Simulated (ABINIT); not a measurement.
# LiTaO3 (R3c): G0W0 with ABINIT, start to end, part 2 of 3

How does a plane-wave GW calculation on LiTaO3 (R3c) run from the first input to the gap?

ABINIT 10.8.3; PBE and many-body steps on it, plane waves. Known limits of the many-body steps: not at the basis limit; no spin-orbit coupling; coarse k mesh.

So far. Step 2 (Ground state): The gap is indirect, with the least direct gap 0.02 eV higher.

## 3. Bands along the symmetry lines

Level of this step: DFT, PBE, plane waves, norm-conserving pseudopotentials (ABINIT).

Levels along a band path, at the cheap level, show where the edges lie and whether the meshes to come will hold them.

run.abi reads:

```
acell 3*1.0 Angstrom
rprim 
  2.576999999999 1.487831643701 4.594333333300
  -2.576999999999 1.487831643701 4.594333333300
  -0.000000000000 -2.975663287402 4.594333333300
ntypat 3
znucl 3 73 8
natom 10
typat 1 1 2 2 3 3 3 3 3 3
xred 
  0.280800000000 0.280800000000 0.280800000000
  0.780800000000 0.780800000000 0.780800000000
  0.000900000000 0.000900000000 0.000900000000
  0.500900000000 0.500900000000 0.500900000000
  0.119270000000 0.363700000000 0.726430000000
  0.726430000000 0.119270000000 0.363700000000
  0.363700000000 0.726430000000 0.119270000000
  0.226430000000 0.863700000000 0.619270000000
  0.863700000000 0.619270000000 0.226430000000
  0.619270000000 0.226430000000 0.863700000000
pp_dirpath "pseudos"
pseudos "Li.upf, Ta.upf, O.upf"
ecut 36
iscf -2
irdden 1
kptopt 0
nkpt 31
kpt 
  0.00000000 0.00000000 0.00000000
  -0.12500000 -0.12500000 -0.12500000
  -0.25000000 -0.25000000 -0.25000000
  -0.37500000 -0.37500000 -0.37500000
  -0.50000000 -0.50000000 -0.50000000
  -0.50000000 -0.43414546 -0.56585454
  -0.50000000 -0.36829091 -0.63170909
  -0.50000000 -0.30243636 -0.69756363
  -0.50000000 -0.23658182 -0.76341818
  -0.23658182 0.23658182 -0.50000000
  -0.17743636 0.17743636 -0.50000000
  -0.11829091 0.11829091 -0.50000000
  -0.05914546 0.05914546 -0.50000000
  0.00000000 0.00000000 -0.50000000
  0.00000000 0.00000000 -0.37500000
  0.00000000 0.00000000 -0.25000000
  0.00000000 0.00000000 -0.12500000
  0.00000000 0.00000000 0.00000000
  0.00000000 0.09207273 -0.09207273
  0.00000000 0.18414546 -0.18414546
  0.00000000 0.27621818 -0.27621818
  -0.00000000 0.36829091 -0.36829091
  -0.36829091 0.00000000 -0.63170909
  -0.40121818 0.00000000 -0.59878182
  -0.43414546 0.00000000 -0.56585454
  -0.46707273 0.00000000 -0.53292727
  -0.50000000 0.00000000 -0.50000000
  -0.37500000 0.00000000 -0.37500000
  -0.25000000 0.00000000 -0.25000000
  -0.12500000 0.00000000 -0.12500000
  0.00000000 0.00000000 0.00000000
istwfk *1
nband 48
nbdbuf 9
tolwfr 1e-07
nstep 50
prtwf 0
prtvol 0
indata_prefix "in"
outdata_prefix "out"
tmpdata_prefix "tmp"
```

Started as:

```sh
$ OMP_NUM_THREADS=1 mpirun -n 4 abinit run.abi > log
```

Numbers of over 12 decimals in the logs are rounded to 6 here.

Output:

```text
.Version 10.8.3 of ABINIT. v10.8.2 released Aug 2026.

 Symmetries : space group R3 c (#161); Bravais hR (rhombohedral)
[... echo of the input left out ...]
== DATASET  1 ==================================================================
-   mpi_nproc: 4, omp_nthreads: 1 (-1 if OMP is not activated)

--- !DatasetInfo
iteration_state: {dtset: 1, }
dimensions: {natom: 10, nkpt: 31, mband: 48, nsppol: 1, nspinor: 1, nspden: 1, mpw: 7380, }
cutoff_energies: {ecut:  36.0, pawecutdg:  -1.0, }
electrons: {nelect:   6.80000000E+01, charge:   0.00000000E+00, occopt:   1.00000000E+00, tsmear:   1.00000000E-02, }

 Real(R)+Recip(G) space primitive vectors, cartesian coordinates (Bohr,Bohr^-1):
 R(1)=  4.8698242  2.8115943  8.6820317  G(1)=  0.1026731  0.0592783  0.0383935
 R(2)= -4.8698242  2.8115943  8.6820317  G(2)= -0.1026731  0.0592783  0.0383935
 R(3)=  0.0000000 -5.6231887  8.6820317  G(3)=  0.0000000 -0.1185567  0.0383935
 Unit cell volume ucvol=  7.1324472E+02 bohr^3
 Angles (23,13,12)=  5.61709503E+01  5.61709503E+01  5.61709503E+01 degrees

 getcut: wavevector=  0.0000  0.0000  0.0000  ngfft=  60  60  60
         ecut(hartree)=     36.000   => boxcut(ratio)=   2.14780

--- Pseudopotential description ------------------------------------------------
- Li Generated using ONCVPSP code by D. R. Hamann
-  3.00000   3.00000  171031                  znucl, zion, pspdat
12 -101130 1 -1 1944                          pspcod,pspxc,lmax,lloc,mmax
     nproj     2     2     0     0
  pspatm : epsatm=    2.74360059
         --- l  ekb(1:nproj) -->
             0   -4.951544   -1.544797
             1   -2.250661   -0.474685
 pspatm: atomic psp has been read  and splines computed

- Ta Generated using ONCVPSP code by D. R. Hamann
- 73.00000  13.00000  171031                  znucl, zion, pspdat
12 -101130 3 -1 1450                          pspcod,pspxc,lmax,lloc,mmax
     nproj     2     2     2     2
  pspatm : epsatm=   21.68614695
         --- l  ekb(1:nproj) -->
             0   11.105324    1.407094
[...]
pspatm: atomic psp has been read  and splines computed

- O Generated using ONCVPSP code by D. R. Hamann
-  8.00000   6.00000  171031                  znucl, zion, pspdat
12 -101130 2 -1 936                           pspcod,pspxc,lmax,lloc,mmax
     nproj     2     2     1     0
  pspatm : epsatm=    6.19545534
         --- l  ekb(1:nproj) -->
[...]
2   -1.331955
 pspatm: atomic psp has been read  and splines computed

--------------------------------------------------------------------------------

================================================================================
 prteigrs : about to open file out_EIG
 Non-SCF case, kpt    1 (  0.00000  0.00000  0.00000), residuals and eigenvalues=
  3.81E-08  4.11E-08  3.12E-08  1.52E-08  2.36E-08  8.87E-08  5.55E-08  2.58E-08
[...]
4.8910E-01  5.4301E-01  5.8181E-01  5.8205E-01  6.2528E-01  6.2998E-01

--- !ResultsGS
iteration_state: {dtset: 1, }
comment   : Summary of ground state results
lattice_vectors:
- [  4.8698242,   2.8115943,   8.6820317, ]
- [ -4.8698242,   2.8115943,   8.6820317, ]
- [ -0.0000000,  -5.6231887,   8.6820317, ]
lattice_lengths: [  10.34398,   10.34398,   10.34398, ]
lattice_angles: [ 56.171,  56.171,  56.171, ] # degrees, (23, 13, 12)
lattice_volume:   7.1324472E+02
convergence: {deltae:  0.000E+00, res2:  0.000E+00, residm:  9.997E-08, diffor:  0.000E+00, }
etotal    :  -2.44361160E+02
entropy   :   0.00000000E+00
fermie    :   1.58381144E-01
cartesian_stress_tensor: null
pressure_GPa: null
xred      :
- [  2.8080E-01,   2.8080E-01,   2.8080E-01, Li]
- [  7.8080E-01,   7.8080E-01,   7.8080E-01, Li]
- [  9.0000E-04,   9.0000E-04,   9.0000E-04, Ta]
- [  5.0090E-01,   5.0090E-01,   5.0090E-01, Ta]
- [  1.1927E-01,   3.6370E-01,   7.2643E-01,  O]
- [  7.2643E-01,   1.1927E-01,   3.6370E-01,  O]
- [  3.6370E-01,   7.2643E-01,   1.1927E-01,  O]
- [  2.2643E-01,   8.6370E-01,   6.1927E-01,  O]
- [  8.6370E-01,   6.1927E-01,   2.2643E-01,  O]
- [  6.1927E-01,   2.2643E-01,   8.6370E-01,  O]
cartesian_forces: null
force_length_stats: {min: null, max: null, mean: null, }

 Integrated electronic density in atomic spheres:
 ------------------------------------------------
 Atom  Sphere_radius  Integrated_density
[...]
================================================================================

 ----iterations are completed or convergence reached----

 Mean square residual over all n,k,spin=   51.018E-09; max=  99.973E-09
 reduced coordinates (array xred) for   10 atoms
[...]
0.863700000000      0.619270000000      0.226430000000
       0.619270000000      0.226430000000      0.863700000000

 cartesian coordinates (angstrom) at end:
    1     -0.000000    -0.000000     3.870266
    2      0.000000     0.000000    10.761766
    3     -0.000000    -0.000000     0.012405
[...]
9      0.629896     1.532630     7.853553
   10      1.012349    -1.311821     7.853553
 length scales=  1.889726125908  1.889726125908  1.889726125908 bohr
              =  1.000000000000  1.000000000000  1.000000000000 angstroms
 prteigrs : about to open file out_EIG
 Eigenvalues (hartree) for nkpt=  31  k points:
 kpt#   1, nband= 48, wtk=  1.00000, kpt=  0.0000  0.0000  0.0000 (reduced coord)
[...]
kpt#   2, nband= 48, wtk=  1.00000, kpt= -0.1250 -0.1250 -0.1250 (reduced coord)
[...]
kpt#   3, nband= 48, wtk=  1.00000, kpt= -0.2500 -0.2500 -0.2500 (reduced coord)
[...]
kpt#  30, nband= 48, wtk=  1.00000, kpt= -0.1250  0.0000 -0.1250 (reduced coord)
[...]
kpt#  31, nband= 48, wtk=  1.00000, kpt=  0.0000  0.0000  0.0000 (reduced coord)
[...]
0.15764    0.15764    0.30279    0.30279    0.31527    0.37741    0.37741    0.39748
   0.41669    0.48910    0.48910    0.54301    0.58181    0.58205    0.62528    0.62998

== END DATASET(S) ==============================================================
================================================================================

 -outvars: echo values of variables after computation  --------
            nband          48
             nkpt          31
          spgroup         161
 [... the other variables as echoed above ...]

 Calculation completed.
```

It took 69 s on 4 MPI ranks of Arm Neoverse V1, shared host; peak memory 0.52 GiB.

Numbers from this step:

- gap: 3.931 eV
- k of the valence top: -0.125, -0.125, -0.125
- k of the conduction bottom: 0, 0, 0
- least direct gap: 3.950 eV

The gap is 3.931 eV, +0.002 eV from the run before at this level.

The electronic bands at the labelled points (eV, zero at the top of the highest filled band):

| point | band 31 | band 32 | band 33 | band 34 | band 35 | band 36 | band 37 | band 38 |
| --- | --- | --- | --- | --- | --- | --- | --- | --- |
| Γ | -0.49 | -0.37 | -0.02 | -0.02 | 3.93 | 3.93 | 4.27 | 5.96 |
| T | -0.29 | -0.29 | -0.29 | -0.29 | 5.29 | 5.29 | 5.57 | 5.57 |
| H2 | -0.69 | -0.69 | -0.30 | -0.30 | 4.48 | 4.48 | 5.32 | 5.32 |
| jump to H0 | -0.69 | -0.69 | -0.30 | -0.30 | 4.48 | 4.48 | 5.32 | 5.32 |
| L | -0.35 | -0.35 | -0.24 | -0.24 | 4.71 | 4.71 | 5.37 | 5.37 |
| Γ | -0.49 | -0.37 | -0.02 | -0.02 | 3.93 | 3.93 | 4.27 | 5.96 |
| S0 | -0.82 | -0.51 | -0.43 | -0.15 | 4.12 | 4.65 | 5.30 | 5.36 |
| jump to S2 | -0.82 | -0.51 | -0.43 | -0.15 | 4.12 | 4.65 | 5.30 | 5.36 |
| F | -0.87 | -0.57 | -0.44 | -0.25 | 3.99 | 4.63 | 5.22 | 5.29 |
| Γ | -0.49 | -0.37 | -0.02 | -0.02 | 3.93 | 3.93 | 4.27 | 5.96 |

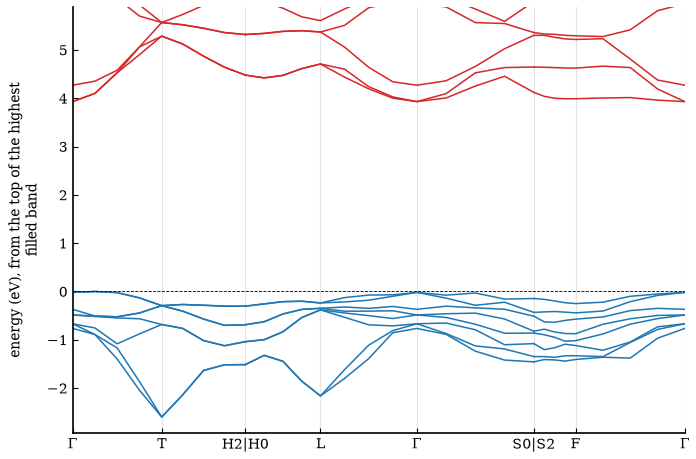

Electronic bands along the path; lines of filled and empty bands in two colours.

## 4. Empty states on the mesh, 2×2×2 mesh, 217 bands

The sums over transitions need many empty states on a uniform mesh; this step solves for them.

run.abi reads:

```
acell 3*1.0 Angstrom
rprim 
  2.576999999999 1.487831643701 4.594333333300
  -2.576999999999 1.487831643701 4.594333333300
  -0.000000000000 -2.975663287402 4.594333333300
ntypat 3
znucl 3 73 8
natom 10
typat 1 1 2 2 3 3 3 3 3 3
xred 
  0.280800000000 0.280800000000 0.280800000000
  0.780800000000 0.780800000000 0.780800000000
  0.000900000000 0.000900000000 0.000900000000
  0.500900000000 0.500900000000 0.500900000000
  0.119270000000 0.363700000000 0.726430000000
  0.726430000000 0.119270000000 0.363700000000
  0.363700000000 0.726430000000 0.119270000000
  0.226430000000 0.863700000000 0.619270000000
  0.863700000000 0.619270000000 0.226430000000
  0.619270000000 0.226430000000 0.863700000000
pp_dirpath "pseudos"
pseudos "Li.upf, Ta.upf, O.upf"
ecut 36
ngkpt 2 2 2
nshiftk 1
shiftk 0 0 0
kptopt 1
chksymbreak 0
iscf -2
irdden 1
istwfk *1
nband 217
nbdbuf 18
tolwfr 1e-09
nstep 60
prtvol 0
indata_prefix "in"
outdata_prefix "out"
tmpdata_prefix "tmp"
```

Output:

```text
.Version 10.8.3 of ABINIT. v10.8.2 released Aug 2026.

 Symmetries : space group R3 c (#161); Bravais hR (rhombohedral)
[... echo of the input left out ...]
== DATASET  1 ==================================================================
-   mpi_nproc: 4, omp_nthreads: 1 (-1 if OMP is not activated)

--- !DatasetInfo
iteration_state: {dtset: 1, }
dimensions: {natom: 10, nkpt: 4, mband: 217, nsppol: 1, nspinor: 1, nspden: 1, mpw: 7372, }
cutoff_energies: {ecut:  36.0, pawecutdg:  -1.0, }
electrons: {nelect:   6.80000000E+01, charge:   0.00000000E+00, occopt:   1.00000000E+00, tsmear:   1.00000000E-02, }

 Real(R)+Recip(G) space primitive vectors, cartesian coordinates (Bohr,Bohr^-1):
 R(1)=  4.8698242  2.8115943  8.6820317  G(1)=  0.1026731  0.0592783  0.0383935
 R(2)= -4.8698242  2.8115943  8.6820317  G(2)= -0.1026731  0.0592783  0.0383935
 R(3)=  0.0000000 -5.6231887  8.6820317  G(3)=  0.0000000 -0.1185567  0.0383935
 Unit cell volume ucvol=  7.1324472E+02 bohr^3
 Angles (23,13,12)=  5.61709503E+01  5.61709503E+01  5.61709503E+01 degrees

 getcut: wavevector=  0.0000  0.0000  0.0000  ngfft=  60  60  60
         ecut(hartree)=     36.000   => boxcut(ratio)=   2.14780

--- Pseudopotential description ------------------------------------------------
- Li Generated using ONCVPSP code by D. R. Hamann
-  3.00000   3.00000  171031                  znucl, zion, pspdat
12 -101130 1 -1 1944                          pspcod,pspxc,lmax,lloc,mmax
     nproj     2     2     0     0
  pspatm : epsatm=    2.74360059
         --- l  ekb(1:nproj) -->
             0   -4.951544   -1.544797
             1   -2.250661   -0.474685
 pspatm: atomic psp has been read  and splines computed

- Ta Generated using ONCVPSP code by D. R. Hamann
- 73.00000  13.00000  171031                  znucl, zion, pspdat
12 -101130 3 -1 1450                          pspcod,pspxc,lmax,lloc,mmax
     nproj     2     2     2     2
  pspatm : epsatm=   21.68614695
         --- l  ekb(1:nproj) -->
             0   11.105324    1.407094
[...]
pspatm: atomic psp has been read  and splines computed

- O Generated using ONCVPSP code by D. R. Hamann
-  8.00000   6.00000  171031                  znucl, zion, pspdat
12 -101130 2 -1 936                           pspcod,pspxc,lmax,lloc,mmax
     nproj     2     2     1     0
  pspatm : epsatm=    6.19545534
         --- l  ekb(1:nproj) -->
[...]
2   -1.331955
 pspatm: atomic psp has been read  and splines computed

--------------------------------------------------------------------------------

================================================================================
 prteigrs : about to open file out_EIG
 Non-SCF case, kpt    1 (  0.00000  0.00000  0.00000), residuals and eigenvalues=
  6.01E-10  5.99E-10  8.64E-11  7.97E-11  4.03E-10  6.66E-10  4.24E-10  4.54E-10
[...]
4.89E-04
 -2.3013E+00 -2.3011E+00 -1.4078E+00 -1.4077E+00 -1.0757E+00 -1.0757E+00
 -1.0745E+00 -1.0715E+00 -1.0715E+00 -1.0696E+00 -4.7852E-01 -4.4571E-01
 -4.4571E-01 -4.0984E-01 -4.0433E-01 -4.0433E-01 -1.4709E-02 -1.2633E-02
[...]
2.8501E+00  2.8964E+00  2.8964E+00  2.8986E+00  2.9111E+00  2.9304E+00
  2.9304E+00  2.9349E+00  2.9674E+00  2.9677E+00  2.9704E+00  2.9896E+00
  3.0108E+00
 prteigrs : prtvol=0 or 1, do not print more k-points.

--- !ResultsGS
iteration_state: {dtset: 1, }
comment   : Summary of ground state results
lattice_vectors:
- [  4.8698242,   2.8115943,   8.6820317, ]
- [ -4.8698242,   2.8115943,   8.6820317, ]
- [ -0.0000000,  -5.6231887,   8.6820317, ]
lattice_lengths: [  10.34398,   10.34398,   10.34398, ]
lattice_angles: [ 56.171,  56.171,  56.171, ] # degrees, (23, 13, 12)
lattice_volume:   7.1324472E+02
convergence: {deltae:  0.000E+00, res2:  0.000E+00, residm:  9.973E-10, diffor:  0.000E+00, }
etotal    :  -2.44361160E+02
entropy   :   0.00000000E+00
fermie    :   1.58381144E-01
cartesian_stress_tensor: null
pressure_GPa: null
xred      :
- [  2.8080E-01,   2.8080E-01,   2.8080E-01, Li]
- [  7.8080E-01,   7.8080E-01,   7.8080E-01, Li]
- [  9.0000E-04,   9.0000E-04,   9.0000E-04, Ta]
- [  5.0090E-01,   5.0090E-01,   5.0090E-01, Ta]
- [  1.1927E-01,   3.6370E-01,   7.2643E-01,  O]
- [  7.2643E-01,   1.1927E-01,   3.6370E-01,  O]
- [  3.6370E-01,   7.2643E-01,   1.1927E-01,  O]
- [  2.2643E-01,   8.6370E-01,   6.1927E-01,  O]
- [  8.6370E-01,   6.1927E-01,   2.2643E-01,  O]
- [  6.1927E-01,   2.2643E-01,   8.6370E-01,  O]
cartesian_forces: null
force_length_stats: {min: null, max: null, mean: null, }

 Integrated electronic density in atomic spheres:
 ------------------------------------------------
 Atom  Sphere_radius  Integrated_density
[...]
================================================================================

 ----iterations are completed or convergence reached----

 Mean square residual over all n,k,spin=   43.772E-11; max=  99.727E-11
 reduced coordinates (array xred) for   10 atoms
[...]
0.863700000000      0.619270000000      0.226430000000
       0.619270000000      0.226430000000      0.863700000000

 cartesian coordinates (angstrom) at end:
    1     -0.000000    -0.000000     3.870266
    2      0.000000     0.000000    10.761766
    3     -0.000000    -0.000000     0.012405
[...]
9      0.629896     1.532630     7.853553
   10      1.012349    -1.311821     7.853553
 length scales=  1.889726125908  1.889726125908  1.889726125908 bohr
              =  1.000000000000  1.000000000000  1.000000000000 angstroms
 prteigrs : about to open file out_EIG
 Eigenvalues (hartree) for nkpt=   4  k points:
 kpt#   1, nband=217, wtk=  0.12500, kpt=  0.0000  0.0000  0.0000 (reduced coord)
[...]
2.80638    2.81641    2.81641    2.85006    2.85006    2.89638    2.89638    2.89857
   2.91108    2.93036    2.93036    2.93493    2.96736    2.96766    2.97044    2.98956
   3.01075
 prteigrs : prtvol=0 or 1, do not print more k-points.

== END DATASET(S) ==============================================================
================================================================================

 -outvars: echo values of variables after computation  --------
            nband         217
             nkpt           4
          spgroup         161
 [... the other variables as echoed above ...]

 Calculation completed.
```

Wall time 89 s (4 MPI ranks); peak memory 0.5 GiB; 5.9 min of CPU time.

Numbers from this step:

* gap: 3.950 eV
* k of the valence top: 0, 0, 0
* k of the conduction bottom: 0, 0, 0
* least direct gap: 3.950 eV
* k points computed: 4
* lowest point of the top converged band, above the valence top: 70.1735 eV

On this mesh the gap is 3.950 eV.

## 5. Screening, 2×2×2 mesh, 199 bands, screening to 106.1 eV

The RPA dielectric matrix is built and inverted for each q.

This step: RPA screening on PBE, plane waves, norm-conserving pseudopotentials.

Edit run.abi of step 4 so:

```diff
@@ -28,10 +28,11 @@
 chksymbreak 0
-iscf -2
-irdden 1
 istwfk *1
-nband 217
-nbdbuf 18
-tolwfr 1e-09
-nstep 60
-prtvol 0
+occopt 1
+irdwfk 1
+optdriver 3
+nband 199
+ecuteps 3.9
+inclvkb 2
+awtr 1
+symchi 1
 indata_prefix "in"
```

Output:

```text
.Version 10.8.3 of ABINIT. v10.8.2 released Aug 2026.

 Symmetries : space group R3 c (#161); Bravais hR (rhombohedral)
[... echo of the input left out ...]
== DATASET  1 ==================================================================
-   mpi_nproc: 4, omp_nthreads: 1 (-1 if OMP is not activated)

--- !DatasetInfo
iteration_state: {dtset: 1, }
dimensions: {natom: 10, nkpt: 4, mband: 199, nsppol: 1, nspinor: 1, nspden: 1, mpw: 7372, }
cutoff_energies: {ecut:  36.0, pawecutdg:  -1.0, }
electrons: {nelect:   6.80000000E+01, charge:   0.00000000E+00, occopt:   1.00000000E+00, tsmear:   1.00000000E-02, }

 SCREENING: Calculation of the susceptibility and dielectric matrices

 Based on a program developped by R.W. Godby, V. Olevano, G. Onida, and L. Reining.
 Incorporated in ABINIT by V. Olevano, G.-M. Rignanese, and M. Torrent.
.Using double precision arithmetic ; gwpc =  8

[... cell and pseudopotentials left out ...]
--------------------------------------------------------------------------------

 ==== K-mesh for the wavefunctions ====
 Number of points in the irreducible wedge :     4
[... list of points left out ...]
 Together with  6 symmetry operations and time-reversal symmetry
 yields     8 points in the full Brillouin Zone.

 ==== Q-mesh for the screening function ====
 Number of points in the irreducible wedge :     4
[... list of points left out ...]
 Together with  6 symmetry operations and time-reversal symmetry
 yields     8 points in the full Brillouin Zone.

 setmesh: FFT mesh size selected  =    40x   40x   40
          total number of points  =        64000

 vcoul_init : cutoff-mode = AUXILIARY_FUNCTION
 q-points for optical limit:   1
     1)      0.000010    0.000020    0.000030

- screening: taking advantage of time-reversal symmetry
- Maximum band index for partially occupied states nbvw = 34
- Remaining bands to be divided among processors   nbcw = 165
- Number of bands treated by each node ~41

 Number of electrons calculated from density =   68.0000; Expected =   68.0000
 average of density, n =  0.095339
 r_s =    1.3579
 omega_plasma =   29.7845 [eV]

 calculating chi0 at frequencies [eV] :
  1    0.000000E+00    0.000000E+00
  2    0.000000E+00    2.978453E+01

--------------------------------------------------------------------------------
  q-point number  1        q = ( 0.000000, 0.000000, 0.000000) [r.l.u.]
--------------------------------------------------------------------------------
[... chi0 elements left out ...]
 For q-point:  0.000010 0.000020 0.000030
  dielectric constant =   5.0619
  dielectric constant without local fields =   5.4809

  Average fulfillment of the sum rule on Im[epsilon] for q-point    1 :     69.78  [%]
[... wings left out ...]
  q-point number  2        q = ( 0.500000, 0.000000, 0.000000) [r.l.u.]
--------------------------------------------------------------------------------
[... chi0 elements left out ...]
  Average fulfillment of the sum rule on Im[epsilon] for q-point    2 :     74.90  [%]

 [... 2 further q-points ...]
```

Wall time 83 s (4 MPI ranks); peak memory 2.1 GiB.

Numbers from this step:

```
ε∞ with local fields, on this mesh, along the program's q direction : 5.062
the same without local fields                                       : 5.481
plasma frequency                                                    : 29.78 eV
plane waves in the screening matrix                                 : 277
```

Local fields lower ε∞ by 8 %. On a Γ-centred mesh this coarse the value itself is usually too large, while a short band sum pulls it down.

[end of part 2 of 3]

[Paths, hosts, dates, memory and timing lines, banners, echoed tables and standing remarks are left out of the program output.]

[Logs are printed without paths, hosts, clocks, repeated set-up lines and the standing remarks that a program may print on its own settings, such as how far it seeks lower states.]

[Runs of the session that timed out or met a known fault of the program may be left out.]

[Hosts, paths, dates, database ids (printed as entryN), source tags and the programs' standing remarks are cut or masked in the printed files.]

[G0W0 gaps are taken among the corrected bands and points alone; a level outside them can change the order at an edge.]

[Where the unnamed code stands beside ABINIT at settings called matched, ABINIT's density can come from a denser mesh and the files from another edition; pairs whose starting gaps differed by over 0.03 eV were left out, so agreement reads better than it is.]
